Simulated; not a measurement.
# C6H16O2Si: single points with varied inputs

Aim: run C6H16O2Si under a spread of inputs, and see what each costs and gives.

The runs use an electronic-structure code, Gaussian basis; the settings change from run to run.

## (1) The molecule

An earlier PBE0-D4 in a triple-zeta def2 set relaxation fixed the geometry.

SMILES `CCO[Si](C)(C)OCC`, 25 atoms, charge 0, spin multiplicity 1.

Atoms are counted from 1 here; the program's logs count them from 0.

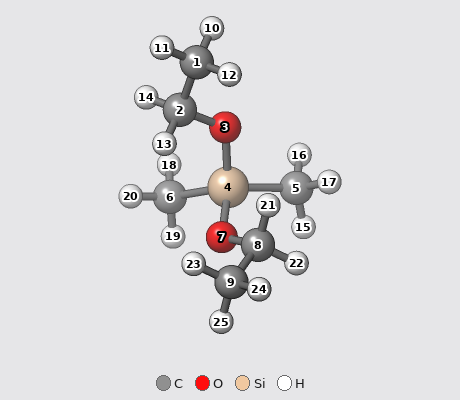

The structure; carbon grey, oxygen red, silicon light orange, hydrogen white; atoms are numbered from 1 in the order of the file.

Geometry (Å):

```xyz
25
C6H16O2Si
C     1.74637   -0.51583   -2.67786
C     0.82490    0.36089   -1.86590
O    -0.18314   -0.43400   -1.27650
Si   -1.12660    0.06973   -0.02323
C    -2.24218   -1.36989    0.33723
C    -2.03644    1.63681   -0.42745
O    -0.18211    0.45451    1.27074
C     0.69208   -0.45910    1.90048
C     1.68905    0.29779    2.74324
H     1.18649   -1.04246   -3.45337
H     2.52309    0.08493   -3.15750
H     2.22849   -1.26016   -2.04048
H     1.39391    0.89235   -1.09136
H     0.36545    1.12227   -2.50982
H    -2.89344   -1.15830    1.18887
H    -2.87250   -1.59595   -0.52613
H    -1.66062   -2.26631    0.56612
H    -2.67147    1.50632   -1.30718
H    -2.67043    1.94204    0.40844
H    -1.33792    2.45287   -0.62813
H     1.21552   -1.06643    1.14993
H     0.11424   -1.14893    2.52947
H     2.28716    0.96758    2.12164
H     2.36276   -0.39441    3.25435
H     1.17406    0.89949    3.49489
```

## (2) B97/aug-cc-pVDZ

Options: unrestricted orbitals, atoms shaken by 0.03 Å, a grid of angular degree 11.

File in.yaml:

```yaml
crystal:
  periodic: [false, false, false]
  atoms:
    - {symbol: C, position_ang: [1.738481, -0.551826, -2.700301]}
    - {symbol: C, position_ang: [0.792629, 0.344833, -1.876685]}
    - {symbol: O, position_ang: [-0.173316, -0.462811, -1.255511]}
    - {symbol: Si, position_ang: [-1.219295, 0.041620, 0.019593]}
    - {symbol: C, position_ang: [-2.264117, -1.370701, 0.329631]}
    - {symbol: C, position_ang: [-2.096754, 1.702699, -0.428333]}
    - {symbol: O, position_ang: [-0.169402, 0.490771, 1.251695]}
    - {symbol: C, position_ang: [0.738878, -0.430452, 1.903176]}
    - {symbol: C, position_ang: [1.714151, 0.325392, 2.761232]}
    - {symbol: H, position_ang: [1.199840, -0.992137, -3.508976]}
    - {symbol: H, position_ang: [2.518963, 0.077882, -3.183168]}
    - {symbol: H, position_ang: [2.238922, -1.235183, -2.074312]}
    - {symbol: H, position_ang: [1.382118, 0.901399, -1.144078]}
    - {symbol: H, position_ang: [0.367497, 1.112617, -2.436743]}
    - {symbol: H, position_ang: [-2.849557, -1.190695, 1.187407]}
    - {symbol: H, position_ang: [-2.859377, -1.580698, -0.498815]}
    - {symbol: H, position_ang: [-1.662521, -2.279550, 0.609785]}
    - {symbol: H, position_ang: [-2.671827, 1.538496, -1.276793]}
    - {symbol: H, position_ang: [-2.666888, 1.940334, 0.392230]}
    - {symbol: H, position_ang: [-1.284540, 2.447410, -0.617660]}
    - {symbol: H, position_ang: [1.220424, -1.136616, 1.154150]}
    - {symbol: H, position_ang: [0.039612, -1.208040, 2.507916]}
    - {symbol: H, position_ang: [2.310975, 0.955736, 2.112162]}
    - {symbol: H, position_ang: [2.391046, -0.404099, 3.272685]}
    - {symbol: H, position_ang: [1.186485, 0.871639, 3.537920]}
basis:
  gaussian: {orbitals: aug-cc-pVDZ, final_grid: {core_spheres: 5, valence_spheres: 4, degree: 11}}
magnetization: {spin_polarized: true, initial_magnetization: 0}
hamiltonian: {xc: {name: B97}}
```

Command:

```console
$ dft run in.yaml --threads 4 --pin off --events-out ev --progress --plain --max-ram 66560MiB --backend cuda --devices 0, --max-vram 37GiB
```

The log of the run:

```text
Functional definition: B97
  name "B97"
  cite "Becke, J. Chem. Phys. 107, 8554 (1997) doi:10.1063/1.475007"
  parameter cx = 0.1943
  parameter cx0 = 0.8094
  parameter cx1 = 0.5073
  parameter cx2 = 0.7481
  parameter css0 = 0.1737
  parameter css1 = 2.3487
  parameter css2 = -2.4868
  parameter cos0 = 0.9454
  parameter cos1 = 0.7471
  parameter cos2 = -4.5961
  exchange = spin_sum(e_x_unif_s*poly(b97_u_x, cx0, cx1, cx2)) + cx*exact_x
  correlation = spin_sum(e_c_pw_same_spin*poly(b97_u_same, css0, css1, css2))
      + integral(e_c_pw_opposite_spin*poly(b97_u_opposite, cos0, cos1, cos2))
3113 factors; their error is unknown
mean field evaluation 1: about -18426.1293 eV, gradient 7.7e1 eV
mean field evaluation 2: about -18407.9760 eV, gradient 9.8e1 eV
mean field evaluation 4: about -18453.1573 eV, gradient 5.3e0 eV
mean field evaluation 8: about -18453.2014 eV, gradient 1.3e-1 eV
mean field evaluation 16: about -18453.2177 eV, gradient 5.1e-4 eV
mean field -18453.21769242 eV, -678.1432421561 hartree, gradient 2.8e-5 eV, S^2 0.000000; 0 other end points of the search recorded, 0 dependent functions left out
reference -18453.21779177 eV, -678.1432458072 hartree; 41, 41 occupied and 314, 314 virtual orbitals, 3113 factors
Total energy: -18453.21779177 eV, -678.1432458072 hartree
```

Run time: 14 s. Hardware: 1 × H100 (card shared with other runs) with 4 threads of AMD EPYC 7R13, shared host; peak host memory 0.92 GiB.

⟨S²⟩ 0.000.

## (3) PBE0/6-31G*

Options: coordinates scaled by 0.96.

File in.yaml:

```yaml
crystal:
  periodic: [false, false, false]
  atoms:
    - {symbol: C, position_ang: [1.676517, -0.495198, -2.570746]}
    - {symbol: C, position_ang: [0.791900, 0.346453, -1.791269]}
    - {symbol: O, position_ang: [-0.175819, -0.416640, -1.225443]}
    - {symbol: Si, position_ang: [-1.081537, 0.066939, -0.022297]}
    - {symbol: C, position_ang: [-2.152495, -1.315092, 0.323740]}
    - {symbol: C, position_ang: [-1.954986, 1.571334, -0.410347]}
    - {symbol: O, position_ang: [-0.174830, 0.436330, 1.219914]}
    - {symbol: C, position_ang: [0.664398, -0.440738, 1.824459]}
    - {symbol: C, position_ang: [1.621486, 0.285878, 2.633513]}
    - {symbol: H, position_ang: [1.139034, -1.000763, -3.315238]}
    - {symbol: H, position_ang: [2.422168, 0.081533, -3.031198]}
    - {symbol: H, position_ang: [2.139346, -1.209754, -1.958857]}
    - {symbol: H, position_ang: [1.338152, 0.856656, -1.047710]}
    - {symbol: H, position_ang: [0.350837, 1.077383, -2.409429]}
    - {symbol: H, position_ang: [-2.777707, -1.111972, 1.141319]}
    - {symbol: H, position_ang: [-2.757604, -1.532112, -0.505087]}
    - {symbol: H, position_ang: [-1.594192, -2.175655, 0.543479]}
    - {symbol: H, position_ang: [-2.564614, 1.446070, -1.254889]}
    - {symbol: H, position_ang: [-2.563615, 1.864359, 0.392101]}
    - {symbol: H, position_ang: [-1.284399, 2.354753, -0.603001]}
    - {symbol: H, position_ang: [1.166898, -1.023773, 1.103928]}
    - {symbol: H, position_ang: [0.109672, -1.102975, 2.428289]}
    - {symbol: H, position_ang: [2.195672, 0.928876, 2.036774]}
    - {symbol: H, position_ang: [2.268253, -0.378630, 3.124178]}
    - {symbol: H, position_ang: [1.127095, 0.863509, 3.355095]}
basis:
  gaussian: {orbitals: "6-31G*"}
hamiltonian: {xc: {name: PBE0}}
output: {forces: true}
```

Command:

```console
$ dft run in.yaml --threads 4 --pin off --events-out ev --progress --plain --max-ram 66560MiB --backend cpu
```

The log of the run, cut to the lines that bear on the results:

```text
Functional definition: PBE0
  name "PBE0"
  cite "Adamo & Barone, J. Chem. Phys. 110, 6158 (1999) doi:10.1063/1.478522"
  cite "Perdew, Burke & Ernzerhof, Phys. Rev. Lett. 77, 3865 (1996) doi:10.1103/PhysRevLett.77.3865"
  parent pbe
[...]
1789 factors; integrals over basis functions are off by at most 6.9e-4 eV
[...]
mean field -18440.29932496 eV, -677.6685009087 hartree, gradient 1.8e-5 eV, S^2 0.000000; 0 other end points of the search recorded, 0 dependent functions left out
[...]
reference -18440.29934961 eV, -677.6685018145 hartree; 41, 41 occupied and 130, 130 virtual orbitals, 1789 factors
Total energy: -18440.29934961 eV, -677.6685018145 hartree
Atom 0 at     1.676517    -0.495198    -2.570746 Å, force     0.429037    -0.085510    -0.322810 eV/Å
Atom 1 at     0.791900     0.346453    -1.791269 Å, force     0.170240     0.424045    -0.108244 eV/Å
[...]
Atom 15 at    -2.757604    -1.532112    -0.505087 Å, force    -1.060945    -0.417201    -1.405411 eV/Å
Atom 16 at    -1.594192    -2.175655     0.543479 Å, force     0.912532    -1.513733     0.383278 eV/Å
Atom 17 at    -2.564614     1.446070    -1.254889 Å, force    -1.078705    -0.147700    -1.457277 eV/Å
Atom 18 at    -2.563615     1.864359     0.392101 Å, force    -1.060384     0.549973     1.359242 eV/Å
Atom 19 at    -1.284399     2.354753    -0.603001 Å, force     1.110481     1.386748    -0.338642 eV/Å
Atom 20 at     1.166898    -1.023773     1.103928 Å, force     0.890745    -1.089333    -1.177347 eV/Å
Atom 21 at     0.109672    -1.102975     2.428289 Å, force    -0.904627    -1.230795     1.038533 eV/Å
Atom 22 at     2.195672     0.928876     2.036774 Å, force     1.025499     1.146916    -1.004765 eV/Å
Atom 23 at     2.268253    -0.378630     3.124178 Å, force     1.178785    -1.083478     0.901849 eV/Å
Atom 24 at     1.127095     0.863509     3.355095 Å, force    -0.825351     1.029578     1.276566 eV/Å
Dipole moment:     0.088664    -0.005634     0.001868 e Å
```

It took 4.3 s on 4 threads of AMD EPYC 7R13, shared host; peak memory 0.58 GiB.

Largest force 2.535 eV/Å, dipole 0.43 D.

## (4) BLYP/cc-pVTZ

This run has coordinates scaled by 1.05.

File in.yaml:

```yaml
crystal:
  periodic: [false, false, false]
  atoms:
    - {symbol: C, position_ang: [1.833691, -0.541623, -2.811754]}
    - {symbol: C, position_ang: [0.866141, 0.378933, -1.959201]}
    - {symbol: O, position_ang: [-0.192301, -0.455700, -1.340328]}
    - {symbol: Si, position_ang: [-1.182931, 0.073215, -0.024388]}
    - {symbol: C, position_ang: [-2.354291, -1.438382, 0.354091]}
    - {symbol: C, position_ang: [-2.138266, 1.718647, -0.448817]}
    - {symbol: O, position_ang: [-0.191220, 0.477236, 1.334281]}
    - {symbol: C, position_ang: [0.726685, -0.482058, 1.995502]}
    - {symbol: C, position_ang: [1.773500, 0.312679, 2.880405]}
    - {symbol: H, position_ang: [1.245819, -1.094585, -3.626042]}
    - {symbol: H, position_ang: [2.649246, 0.089177, -3.315373]}
    - {symbol: H, position_ang: [2.339910, -1.323169, -2.142499]}
    - {symbol: H, position_ang: [1.463604, 0.936968, -1.145933]}
    - {symbol: H, position_ang: [0.383728, 1.178388, -2.635313]}
    - {symbol: H, position_ang: [-3.038117, -1.216219, 1.248318]}
    - {symbol: H, position_ang: [-3.016129, -1.675748, -0.552439]}
    - {symbol: H, position_ang: [-1.743647, -2.379623, 0.594430]}
    - {symbol: H, position_ang: [-2.805047, 1.581639, -1.372535]}
    - {symbol: H, position_ang: [-2.803954, 2.039142, 0.428861]}
    - {symbol: H, position_ang: [-1.404811, 2.575511, -0.659532]}
    - {symbol: H, position_ang: [1.276295, -1.119751, 1.207422]}
    - {symbol: H, position_ang: [0.119954, -1.206379, 2.655941]}
    - {symbol: H, position_ang: [2.401516, 1.015958, 2.227722]}
    - {symbol: H, position_ang: [2.480902, -0.414127, 3.417069]}
    - {symbol: H, position_ang: [1.232760, 0.944463, 3.669636]}
basis:
  gaussian: {orbitals: cc-pVTZ}
hamiltonian: {xc: {name: BLYP}}
output: {forces: true}
```

Command:

```console
$ dft run in.yaml --threads 4 --pin off --events-out ev --progress --plain --max-ram 66560MiB --backend cuda --devices 0, --max-vram 37GiB
```

The log of the run, cut to the lines that bear on the results:

```text
Functional definition: BLYP
  name "BLYP"
  cite "Becke, Phys. Rev. A 38, 3098 (1988) doi:10.1103/PhysRevA.38.3098"
  cite "Lee, Yang & Parr, Phys. Rev. B 37, 785 (1988) doi:10.1103/PhysRevB.37.785"
[...]
2553 factors; their error is unknown
[...]
mean field -18456.58612946 eV, -678.2670299343 hartree, gradient 1.4e-5 eV, S^2 0.000000; 0 other end points of the search recorded, 0 dependent functions left out
[...]
reference -18456.58673328 eV, -678.2670521242 hartree; 41, 41 occupied and 457, 457 virtual orbitals, 2553 factors
Total energy: -18456.58673328 eV, -678.2670521242 hartree
Atom 0 at     1.833691    -0.541623    -2.811754 Å, force    -0.022640    -0.197936    -0.025360 eV/Å
Atom 1 at     0.866141     0.378933    -1.959201 Å, force     0.216739     0.444519    -0.031354 eV/Å
Atom 2 at    -0.192301    -0.455700    -1.340328 Å, force     0.132102     0.837358     0.334462 eV/Å
[...]
Atom 15 at    -3.016129    -1.675748    -0.552439 Å, force     0.796908     0.283757     1.107764 eV/Å
Atom 16 at    -1.743647    -2.379623     0.594430 Å, force    -0.754578     1.153261    -0.292334 eV/Å
Atom 17 at    -2.805047     1.581639    -1.372535 Å, force     0.820515     0.153265     1.129445 eV/Å
Atom 18 at    -2.803954     2.039142     0.428861 Å, force     0.802529    -0.383897    -1.073026 eV/Å
Atom 19 at    -1.404811     2.575511    -0.659532 Å, force    -0.904877    -1.049141     0.255748 eV/Å
Atom 20 at     1.276295    -1.119751     1.207422 Å, force    -0.674523     0.835618     0.950460 eV/Å
Atom 21 at     0.119954    -1.206379     2.655941 Å, force     0.704964     0.936246    -0.787010 eV/Å
Atom 22 at     2.401516     1.015958     2.227722 Å, force    -0.780842    -0.872327     0.792685 eV/Å
Atom 23 at     2.480902    -0.414127     3.417069 Å, force    -0.888371     0.838164    -0.673667 eV/Å
Atom 24 at     1.232760     0.944463     3.669636 Å, force     0.651559    -0.782995    -0.974899 eV/Å
Dipole moment:     0.076188    -0.004848     0.001539 e Å
```

Wall time 11 s (1 × H100 (card shared with other runs) with 4 threads of AMD EPYC 7R13, shared host); peak host memory 1 GiB.

Largest force 1.434 eV/Å, dipole 0.37 D.

## (5) r2SCAN/cc-pVDZ

Options: coordinates scaled by 0.96, density fitting with cc-pVTZ-jkfit, D3(BJ) dispersion.

File in.yaml:

```yaml
crystal:
  periodic: [false, false, false]
  atoms:
    - {symbol: C, position_ang: [1.676517, -0.495198, -2.570746]}
    - {symbol: C, position_ang: [0.791900, 0.346453, -1.791269]}
    - {symbol: O, position_ang: [-0.175819, -0.416640, -1.225443]}
    - {symbol: Si, position_ang: [-1.081537, 0.066939, -0.022297]}
    - {symbol: C, position_ang: [-2.152495, -1.315092, 0.323740]}
    - {symbol: C, position_ang: [-1.954986, 1.571334, -0.410347]}
    - {symbol: O, position_ang: [-0.174830, 0.436330, 1.219914]}
    - {symbol: C, position_ang: [0.664398, -0.440738, 1.824459]}
    - {symbol: C, position_ang: [1.621486, 0.285878, 2.633513]}
    - {symbol: H, position_ang: [1.139034, -1.000763, -3.315238]}
    - {symbol: H, position_ang: [2.422168, 0.081533, -3.031198]}
    - {symbol: H, position_ang: [2.139346, -1.209754, -1.958857]}
    - {symbol: H, position_ang: [1.338152, 0.856656, -1.047710]}
    - {symbol: H, position_ang: [0.350837, 1.077383, -2.409429]}
    - {symbol: H, position_ang: [-2.777707, -1.111972, 1.141319]}
    - {symbol: H, position_ang: [-2.757604, -1.532112, -0.505087]}
    - {symbol: H, position_ang: [-1.594192, -2.175655, 0.543479]}
    - {symbol: H, position_ang: [-2.564614, 1.446070, -1.254889]}
    - {symbol: H, position_ang: [-2.563615, 1.864359, 0.392101]}
    - {symbol: H, position_ang: [-1.284399, 2.354753, -0.603001]}
    - {symbol: H, position_ang: [1.166898, -1.023773, 1.103928]}
    - {symbol: H, position_ang: [0.109672, -1.102975, 2.428289]}
    - {symbol: H, position_ang: [2.195672, 0.928876, 2.036774]}
    - {symbol: H, position_ang: [2.268253, -0.378630, 3.124178]}
    - {symbol: H, position_ang: [1.127095, 0.863509, 3.355095]}
basis:
  gaussian: {orbitals: cc-pVDZ, fitting: {mean_field: cc-pVTZ-jkfit}}
hamiltonian: {xc: {name: r2SCAN}, dispersion: d3bj}
```

Command:

```console
$ dft run in.yaml --threads 4 --pin off --events-out ev --progress --plain --max-ram 66560MiB --backend cpu
```

The log of the run, cut to the lines that bear on the results:

```text
Warning: the engine holds no damping parameters fitted to this dispersion correction and functional, so the run takes those fitted to r2scan beside the three-body term, which d3bj leaves out (hamiltonian.dispersion, under Limitations)
Functional definition: r2SCAN
  name "r2SCAN"
  cite "Furness, Kaplan, Ning, Perdew & Sun, J. Phys. Chem. Lett. 11, 8208 (2020) doi:10.1021/acs.jpclett.0c02405"
  cite "Furness, Kaplan, Ning, Perdew & Sun, J. Phys. Chem. Lett. 11, 9248 (2020) doi:10.1021/acs.jpclett.0c03077"
  parent r2scan
[...]
1233 factors; integrals over basis functions are off by at most 9.2e-2 eV
[...]
mean field -18449.47807529 eV, -678.0058137616 hartree, gradient 3.3e-5 eV, S^2 0.000000; 0 other end points of the search recorded, 0 dependent functions left out
reference -18449.47808995 eV, -678.0058143003 hartree; 41, 41 occupied and 169, 169 virtual orbitals, 1233 factors
Total energy: -18449.67596874 eV, -678.0130862115 hartree
```

It took 4.2 s on 4 threads of AMD EPYC 7R13, shared host; peak memory 0.45 GiB.

## (6) r2SCAN/STO-3G

This run has density fitting with cc-pVTZ-jkfit, a grid of angular degree 11, D4 dispersion, the search for lower states set to full.

File in.yaml:

```yaml
crystal:
  periodic: [false, false, false]
  atoms:
    - {symbol: C, position_ang: [1.746372, -0.515831, -2.677861]}
    - {symbol: C, position_ang: [0.824896, 0.360889, -1.865905]}
    - {symbol: O, position_ang: [-0.183144, -0.434000, -1.276503]}
    - {symbol: Si, position_ang: [-1.126601, 0.069728, -0.023226]}
    - {symbol: C, position_ang: [-2.242182, -1.369887, 0.337230]}
    - {symbol: C, position_ang: [-2.036444, 1.636807, -0.427445]}
    - {symbol: O, position_ang: [-0.182114, 0.454510, 1.270744]}
    - {symbol: C, position_ang: [0.692081, -0.459102, 1.900478]}
    - {symbol: C, position_ang: [1.689048, 0.297790, 2.743243]}
    - {symbol: H, position_ang: [1.186494, -1.042462, -3.453373]}
    - {symbol: H, position_ang: [2.523092, 0.084930, -3.157498]}
    - {symbol: H, position_ang: [2.228486, -1.260161, -2.040476]}
    - {symbol: H, position_ang: [1.393908, 0.892350, -1.091365]}
    - {symbol: H, position_ang: [0.365455, 1.122274, -2.509822]}
    - {symbol: H, position_ang: [-2.893445, -1.158304, 1.188874]}
    - {symbol: H, position_ang: [-2.872504, -1.595950, -0.526132]}
    - {symbol: H, position_ang: [-1.660617, -2.266307, 0.566124]}
    - {symbol: H, position_ang: [-2.671473, 1.506323, -1.307176]}
    - {symbol: H, position_ang: [-2.670433, 1.942040, 0.408439]}
    - {symbol: H, position_ang: [-1.337916, 2.452868, -0.628126]}
    - {symbol: H, position_ang: [1.215519, -1.066430, 1.149925]}
    - {symbol: H, position_ang: [0.114242, -1.148932, 2.529468]}
    - {symbol: H, position_ang: [2.287158, 0.967579, 2.121640]}
    - {symbol: H, position_ang: [2.362764, -0.394407, 3.254352]}
    - {symbol: H, position_ang: [1.174057, 0.899488, 3.494891]}
basis:
  gaussian: {orbitals: STO-3G, fitting: {mean_field: cc-pVTZ-jkfit}, final_grid: {core_spheres: 5, valence_spheres: 4, degree: 11}}
hamiltonian: {xc: {name: r2SCAN}, dispersion: d4}
scf: {lower_state_search: full}
output: {forces: true}
```

Launched as before.

The log of the run, cut to the lines that bear on the results:

```text
Functional definition: r2SCAN
  name "r2SCAN"
  cite "Furness, Kaplan, Ning, Perdew & Sun, J. Phys. Chem. Lett. 11, 8208 (2020) doi:10.1021/acs.jpclett.0c02405"
  cite "Furness, Kaplan, Ning, Perdew & Sun, J. Phys. Chem. Lett. 11, 9248 (2020) doi:10.1021/acs.jpclett.0c03077"
  parent r2scan
[...]
1233 factors; integrals over basis functions are off by at most 8.4e-4 eV
[...]
mean field -18226.60468455 eV, -669.8153677209 hartree, gradient 3.7e-5 eV, S^2 0.000000; 0 other end points of the search recorded, 0 dependent functions left out
[...]
reference -18226.60471199 eV, -669.8153687291 hartree; 41, 41 occupied and 24, 24 virtual orbitals, 1233 factors
Total energy: -18226.77468296 eV, -669.8216150472 hartree
Atom 0 at     1.746372    -0.515831    -2.677861 Å, force     0.942792    -0.875506    -0.841874 eV/Å
[...]
Atom 15 at    -2.872504    -1.595950    -0.526132 Å, force    -0.130014    -0.124652     0.012676 eV/Å
Atom 16 at    -1.660617    -2.266307     0.566124 Å, force    -0.039282    -0.083196     0.073784 eV/Å
Atom 17 at    -2.671473     1.506323    -1.307176 Å, force    -0.010934    -0.024719    -0.027730 eV/Å
Atom 18 at    -2.670433     1.942040     0.408439 Å, force    -0.112934     0.139922    -0.018419 eV/Å
Atom 19 at    -1.337916     2.452868    -0.628126 Å, force    -0.025367     0.087958    -0.075876 eV/Å
Atom 20 at     1.215519    -1.066430     1.149925 Å, force     0.463686    -0.551873    -0.407973 eV/Å
Atom 21 at     0.114242    -1.148932     2.529468 Å, force    -0.082882    -0.821124     0.742556 eV/Å
Atom 22 at     2.287158     0.967579     2.121640 Å, force     0.136342     0.204490    -0.247542 eV/Å
Atom 23 at     2.362764    -0.394407     3.254352 Å, force     0.164300    -0.221042     0.077937 eV/Å
Atom 24 at     1.174057     0.899488     3.494891 Å, force    -0.114988     0.191630     0.350085 eV/Å
Dipole moment:     0.027565    -0.001768     0.000345 e Å
```

Wall time 0.81 s (4 threads of AMD EPYC 7R13, shared host).

Largest force 2.573 eV/Å, dipole 0.13 D.

(Part 1 of 2 ends here.)
